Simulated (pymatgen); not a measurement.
# Reading strain from powder lines: Fe₃S₄

Fe₃S₄, trigonal, space group R3̄m (No. 166), a = 6.656 Å and c = 16.860 Å (computed by DFT). Kinematic patterns for Cu Kα₁ radiation (1.5406 Å), computed for this cell and for copies with all axes scaled by −2.0 % and +1.0 %.

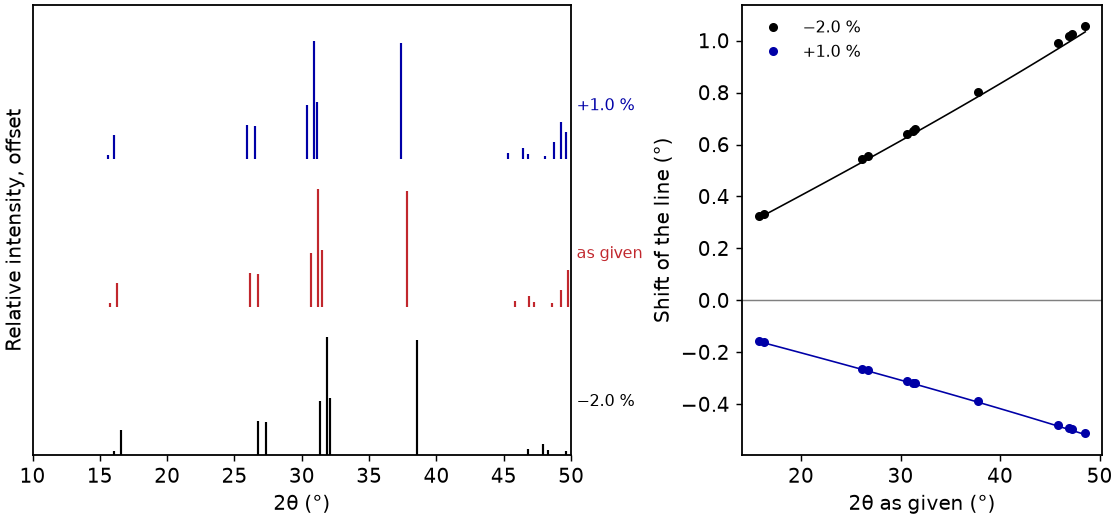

When every axis shrinks by 2.0 %, (003) at 15.76° moves by 0.32° and (009) at 48.56° by 1.06°. Differentiating Bragg's law gives Δ(2θ) = −2 tan θ · Δd/d (the curves on the right), so the same strain shifts lines at high angles most. That's why lattice constants are best taken from them. The run says nothing on whether this crystal structure is the stable one.

Measured cost of the runs behind these results (pymatgen, X-ray powder pattern, Fe3S4): 3 runs, 1 to 1.2 s each, on 1 thread of AMD EPYC 9R45 (Zen 5), shared host.
